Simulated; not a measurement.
# Single-point calculation of TiGeBi

TiGeBi (P4/nmm, 12 atoms in the cell), computed with DFT PBE, scalar-relativistic, plane waves, PAW, no spin polarisation.

The structure derives from an entry of the Crystallography Open Database. It belongs to a series of runs on one base structure; here: all 4 sites taken by Bi. Figures and captions count atoms from 1; the log counts them from 0 in places.

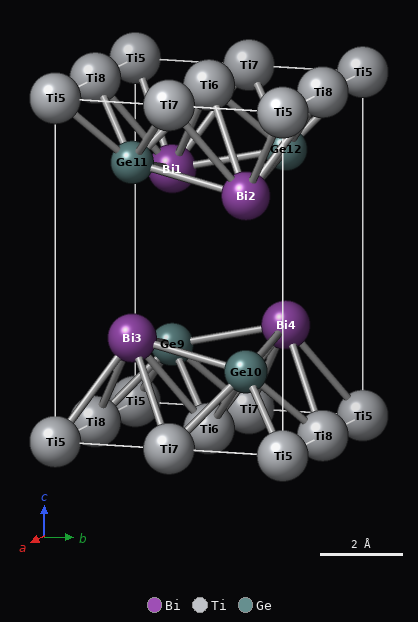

The input geometry (ball-and-stick view of the cell of the calculation, seen slightly off an axis; atoms are numbered from 1 in the order of the input). An atom can appear more than once, as a periodic image.

Input:
```yaml
crystal:
  lattice:
    - [4.1693127507, -4.1693127507, 0.0]
    - [4.1693127507, 4.1693127507, 0.0]
    - [0.0, 0.0, 8.5342525208]
  atoms:
    - { symbol: Bi, position: [0.25, 0.25, 0.7170445708] }
    - { symbol: Bi, position: [0.75, 0.75, 0.7170445708] }
    - { symbol: Bi, position: [0.75, 0.25, 0.2829554292] }
    - { symbol: Bi, position: [0.25, 0.75, 0.2829554292] }
    - { symbol: Ti, position: [0.0, 0.0, 0.0] }
    - { symbol: Ti, position: [0.5, 0.5, 0.0] }
    - { symbol: Ti, position: [0.0, 0.5, 0.0] }
    - { symbol: Ti, position: [0.5, 0.0, 0.0] }
    - { symbol: Ge, position: [0.25, 0.25, 0.2056592665] }
    - { symbol: Ge, position: [0.75, 0.75, 0.2056592665] }
    - { symbol: Ge, position: [0.75, 0.25, 0.7943407335] }
    - { symbol: Ge, position: [0.25, 0.75, 0.7943407335] }
basis:
  ecutwfc: 420
kpoints:
  mp_grid: { grid: [4, 4, 4] }
hamiltonian:
  xc: pbe
scf:
  occupations: { method: gaussian, width: 0.05 }
output:
  forces: true
  stress: true
  eigenvalues: true
```

Machine: 8 threads of Intel Xeon (Granite Rapids), 32 GiB of memory available, shared host.

Launched with:
```bash
dft run input.yaml --threads 8 --pin off --max-ram 14336MiB --backend cpu --events-out ev --progress --plain --runs-dir out
```

What the program printed:
```
Engine: dft, x86_64-unknown-linux-gnu
Pseudopotentials: kind: paw
Pseudopotential: Bi, paw, valence charge 15, recommended cutoff 420 eV (normal), Bi.paw
Pseudopotential: Ti, paw, valence charge 12, recommended cutoff 420 eV (normal), Ti.paw
Pseudopotential: Ge, paw, valence charge 14, recommended cutoff 420 eV (normal), Ge.paw
Functional definition: PBE
  parameter kappa = 0.804
  parameter beta = 0.06672455060314922
  exchange = pbe_x(kappa = kappa, mu = beta*pi^2/3)
  correlation = pbe_c(beta = beta)
Crystal: 12 atoms, lattice volume = 296.705 Å³
Basis set: ecut = 420 eV, 5761 PW (Γ), exchange–correlation on 80×80×120 points (8 copies of the dense FFT grid, shifted against one another)
Bands: 99, of which v1, the nominal top of the filled ones, is band 82 counted from 1 (81 counted from 0)
Symmetry: 32 space group operations
Space group: P4/nmm (ITA 129), of the structure as read, at distance tolerance 6.7e-5 Å
k-points: 18 of 64
Non-local potential: Bi, projectors of the file, l = 0: 2, l = 1: 2, l = 2: 2, l = 3: 2
Non-local potential: Ti, projectors of the file, l = 0: 3, l = 1: 2, l = 2: 3, l = 3: 1
Non-local potential: Ge, projectors of the file, l = 0: 2, l = 1: 2, l = 2: 3, l = 3: 1
PAW form: soft (Blöchl's): semilocal exchange-correlation on the pseudo side does not see the compensation charge
PAW one-centre angular grid: Bi, 590 points (default); XC on 64 Gauss nodes
PAW one-centre angular grid: Ti, 590 points (default); XC on 64 Gauss nodes
PAW one-centre angular grid: Ge, 590 points (default); XC on 64 Gauss nodes
Initial density: superposition of atomic densities (neutral atoms: chi_scale 0, normalization atom), corrected by the library's trained network
Initial wavefunctions: pseudopotential atomic-orbital guess
Functional: x = pbe(κ = 0.804, μ = 0.2195149727645171), c = pbe(β = 0.06672455060314922)
SCF iter   1: F=—  HF=-76766.526670 eV  |F-HF|=—  |Δ(HF+E_count)|=         —  Δρ=5.13e-3  dr2=2.67e-1  ethr=1.77e-3  ⟨swp⟩=6.2  Hψ=7125  notcnv=0  defer=4
preconditioner: auto → LDOS  [insulator: Δε(μ)=0.094 eV  Ē_g=17.603 eV  σ=0.050 eV  W_gap=0.81  n_scr=74 (ndim 8)  ℏωp=24.8 eV  f_vac=0.082  D(μ)=3.37/eV (n_scr^D=14)  ε∞_Penn≈3.0  β→1.0]
SCF iter   2: F=—  HF=-76766.582491 eV  |F-HF|=—  |Δ(HF+E_count)|=   5.58e-2  Δρ=7.88e-3  dr2=8.38e-1  ethr=1.63e-4  ⟨swp⟩=2.8  Hψ=2512  notcnv=0  defer=192
SCF iter   3: F=—  HF=-76766.512145 eV  |F-HF|=—  |Δ(HF+E_count)|=   7.03e-2  Δρ=1.46e-3  dr2=4.26e-2  ethr=1.63e-4  ⟨swp⟩=2.7  Hψ=2099  notcnv=0  defer=192
SCF iter   4: F=—  HF=-76766.506799 eV  |F-HF|=—  |Δ(HF+E_count)|=   5.35e-3  Δρ=4.91e-4  dr2=1.05e-3  ethr=2.60e-5  ⟨swp⟩=2.0  Hψ=2043  notcnv=0  defer=120
automatic band count: iteration 4 solves 95 bands in place of 99: the levels show a gap, and the empty bands left out lie too high to hold charge; the band table lists the bands solved (type scf.n_extra_bands for more)
SCF iter   5: F=—  HF=-76766.506580 eV  |F-HF|=—  |Δ(HF+E_count)|=   2.19e-4  Δρ=6.45e-5  dr2=1.06e-5  ethr=6.38e-7  ⟨swp⟩=2.0  Hψ=2788  notcnv=0  defer=120
SCF iter   6: F=—  HF=-76766.506501 eV  |F-HF|=—  |Δ(HF+E_count)|=   7.96e-5  Δρ=2.23e-5  dr2=1.20e-6  ethr=6.48e-9  ⟨swp⟩=2.0  Hψ=3091  notcnv=0  defer=120
SCF iter   7: F=-76766.506501 eV  HF=-76766.506501 eV  |F-HF|=8.15e-8  |Δ(HF+E_count)|=   5.85e-8  Δρ=7.19e-6  dr2=9.81e-8  ethr=6.10e-11  ⟨swp⟩=9.8  Hψ=9281  notcnv=0
SCF 1 converged in 7 iterations: F = -76766.506501 eV  dr2 = 9.81e-8
  greatest PAW one-centre occupation: 0.999 electrons in one spin orbital (limit 2), on the Ti atom at site 7 (counted from 0), in its partial waves of l = 0
SCF converged after 7 iterations
Free energy (F): -76766.506501 eV
Harris-Foulkes:  -76766.506501 eV  (|F-HF|=8.15e-8)
Internal energy: -76766.503442 eV  (E = F + TS)
E sigma→0 (E₀):  -76766.504971 eV
Entropy (-TS):   -0.003059 eV (-0.255 meV/atom)
Fermi energy:    10.543234 eV
--- Per-component energies (eV) ---
  E_band       = -1654.634184
  E_kinetic    = 2746.262452
  E_local      = -23270.941007  (includes V_loc(G=0)·N_el)
  E_nonlocal   = 3945.759947
  E_hartree    = 9662.152514
  E_xc         = -1299.866172
  E_vxc        = -1326.437647  (∫ρ·V_xc dr)
  E_paw        = -54919.451987  (= ΣΔE_a)
  E_vpaw       = -3073.581344  (= ΣTr[D̂ρ^β])
  E_aug_tail   = 0.000024  (compensation charges beyond the density's cutoff)
  E_ewald      = -13630.419213
  E_smearing   = -0.003059  (= −TS)
  E_closure    = 0.000000  (closes the sum)
  Σ components = -76766.506501   (vs F -76766.506501, Δ=0.00e0)
--- Forces (eV/Å), atoms counted from 1 ---
  atom   1  Bi    -0.00000000     0.00000000     0.04902182
  atom   2  Bi     0.00000000     0.00000000     0.04902182
  atom   3  Bi    -0.00000000    -0.00000000    -0.04902182
  atom   4  Bi    -0.00000000    -0.00000000    -0.04902182
  atom   5  Ti     0.00000000     0.00000000     0.00000000
  atom   6  Ti     0.00000000     0.00000000    -0.00000000
  atom   7  Ti    -0.00000000     0.00000000     0.00000000
  atom   8  Ti    -0.00000000     0.00000000     0.00000000
  atom   9  Ge     0.00000000    -0.00000000     0.04441349
  atom  10  Ge     0.00000000    -0.00000000     0.04441349
  atom  11  Ge    -0.00000000    -0.00000000    -0.04441349
  atom  12  Ge    -0.00000000    -0.00000000    -0.04441349
  max |Σ_I F_I| component: 4.47e-19 eV/Å
--- Stress (GPa, compression-positive) ---
        0.236232      -0.000000       0.000000
       -0.000000       0.236232       0.000000
        0.000000       0.000000      -0.003646
  P = ⅓ Tr σ = 0.1563 GPa (1.563 kbar)
--- Band table (eV; the first three rows and the last of 18) ---
  k-point 0: bands = ["-46.5466", "-46.5113", "-46.5113", "-46.4771", "-22.9750", "-22.9345", "-22.9345", "-22.9136", "-22.9136", "-22.8978", "-22.8691", "-22.8691", "-22.5890", "-22.5890", "-22.5602", "-22.5602", "-13.7344", "-13.7338", "-13.7292", "-13.7261", "-13.7261", "-13.7254", "-13.7182", "-13.7182", "-13.6878", "-13.6878", "-13.6856", "-13.6856", "-13.6846", "-13.6846", "-13.6838", "-13.6838", "-13.6667", "-13.6665", "-13.6654", "-13.6654", "-12.4975", "-12.4975", "-12.4964", "-12.4946", "-12.4623", "-12.4623", "-12.4605", "-12.4599", "-12.4029", "-12.4029", "-12.3966", "-12.3966", "-12.3945", "-12.3945", "-12.3931", "-12.3931", "-12.3719", "-12.3709", "-12.3513", "-12.3513", "-2.0516", "-1.5376", "-0.0441", "-0.0441", "2.4440", "2.4440", "3.3381", "3.7231", "5.1405", "5.1405", "6.0851", "6.0851", "6.8592", "7.4081", "7.4081", "8.0875", "8.0875", "8.3144", "8.3720", "8.3720", "9.2611", "9.4881", "9.5297", "9.5297", "9.5624", "9.5624", "9.6881", "10.7868", "11.5293", "11.5293", "11.5672", "11.5672", "11.8930", "11.8930", "12.1724", "12.1724", "12.2038", "12.2038", "12.9042"]
  k-point 1: bands = ["-46.5466", "-46.5113", "-46.5113", "-46.4771", "-22.9750", "-22.9345", "-22.9345", "-22.9136", "-22.9136", "-22.8978", "-22.8691", "-22.8691", "-22.5890", "-22.5890", "-22.5602", "-22.5602", "-13.7344", "-13.7339", "-13.7292", "-13.7261", "-13.7261", "-13.7254", "-13.7182", "-13.7182", "-13.6878", "-13.6878", "-13.6856", "-13.6856", "-13.6846", "-13.6846", "-13.6838", "-13.6838", "-13.6667", "-13.6665", "-13.6654", "-13.6654", "-12.4975", "-12.4975", "-12.4962", "-12.4948", "-12.4623", "-12.4623", "-12.4605", "-12.4599", "-12.4020", "-12.4020", "-12.3975", "-12.3975", "-12.3951", "-12.3951", "-12.3925", "-12.3925", "-12.3717", "-12.3710", "-12.3513", "-12.3513", "-1.9997", "-1.6069", "-0.0442", "-0.0442", "2.4427", "2.4427", "3.4143", "3.7230", "5.1905", "5.1905", "5.9991", "5.9991", "6.9137", "7.3732", "7.3732", "7.9503", "8.1461", "8.1461", "8.4100", "8.4100", "9.1570", "9.4881", "9.5132", "9.5132", "9.6090", "9.6090", "10.0454", "10.7939", "11.5037", "11.5037", "11.5760", "11.5760", "12.0371", "12.0371", "12.1305", "12.1305", "12.2038", "12.2038", "12.9087"]
  k-point 2: bands = ["-46.5466", "-46.5113", "-46.5113", "-46.4771", "-22.9750", "-22.9345", "-22.9345", "-22.9136", "-22.9136", "-22.8978", "-22.8691", "-22.8691", "-22.5890", "-22.5890", "-22.5602", "-22.5602", "-13.7344", "-13.7339", "-13.7292", "-13.7261", "-13.7261", "-13.7254", "-13.7182", "-13.7182", "-13.6878", "-13.6878", "-13.6856", "-13.6856", "-13.6846", "-13.6846", "-13.6838", "-13.6838", "-13.6666", "-13.6666", "-13.6654", "-13.6654", "-12.4975", "-12.4975", "-12.4958", "-12.4953", "-12.4623", "-12.4623", "-12.4605", "-12.4599", "-12.4001", "-12.4001", "-12.3994", "-12.3994", "-12.3955", "-12.3955", "-12.3921", "-12.3921", "-12.3715", "-12.3713", "-12.3513", "-12.3513", "-1.9195", "-1.7042", "-0.0442", "-0.0442", "2.4415", "2.4415", "3.4971", "3.7179", "5.2520", "5.2520", "5.9031", "5.9031", "7.1226", "7.3425", "7.3425", "7.4226", "8.2012", "8.2012", "8.4501", "8.4501", "9.2747", "9.4881", "9.4949", "9.4949", "9.6525", "9.6525", "10.1939", "10.8011", "11.4893", "11.4893", "11.5914", "11.5914", "11.9066", "11.9066", "12.2038", "12.2038", "12.4780", "12.4780", "12.7473"]
  k-point 17: bands = ["-46.5117", "-46.5117", "-46.5117", "-46.5117", "-22.9355", "-22.9355", "-22.9355", "-22.9355", "-22.7392", "-22.7392", "-22.7392", "-22.7392", "-22.7302", "-22.7302", "-22.7302", "-22.7302", "-13.7224", "-13.7224", "-13.7224", "-13.7224", "-13.7212", "-13.7212", "-13.7212", "-13.7212", "-13.6873", "-13.6873", "-13.6873", "-13.6873", "-13.6867", "-13.6867", "-13.6867", "-13.6867", "-13.6646", "-13.6646", "-13.6646", "-13.6646", "-12.4860", "-12.4860", "-12.4860", "-12.4860", "-12.4826", "-12.4826", "-12.4826", "-12.4826", "-12.3993", "-12.3993", "-12.3993", "-12.3993", "-12.3902", "-12.3902", "-12.3902", "-12.3902", "-12.3604", "-12.3604", "-12.3604", "-12.3604", "-0.6861", "-0.6861", "-0.6861", "-0.6861", "1.4495", "1.4495", "1.4495", "1.4495", "7.5335", "7.5335", "7.5335", "7.5335", "7.9989", "7.9989", "7.9989", "7.9989", "9.1500", "9.1500", "9.1500", "9.1500", "9.7334", "9.7334", "9.7334", "9.7334", "10.1510", "10.1510", "10.1510", "10.1510", "11.4546", "11.4546", "11.4546", "11.4546", "11.7234", "11.7234", "11.7234", "11.7234", "12.0888", "12.0888", "12.0888"]
```

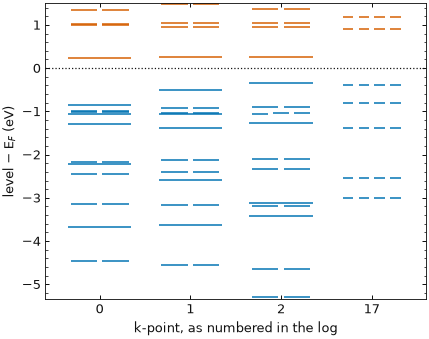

Kohn–Sham levels near the Fermi level (dotted) at the few k-points that the log prints; levels within 0.02 eV of each other stand side by side. The system is metallic on the full mesh.

Results in brief:

```tsv
quantity	value
outcome	converged
space group (tolerance 0.01 Å)	P4/nmm (129)
electrons treated	164
free energy	−76766.5065 eV
Fermi energy	10.543 eV
gap on the k-point mesh	none (metallic)
pressure	0.16 GPa
largest force (length of the vector)	0.049 eV/Å
wall time	2.8 s (CPU time 19 s)
peak memory	1.7 GiB
```

Remarks:

Spin–orbit coupling is left out, which matters for Bi.
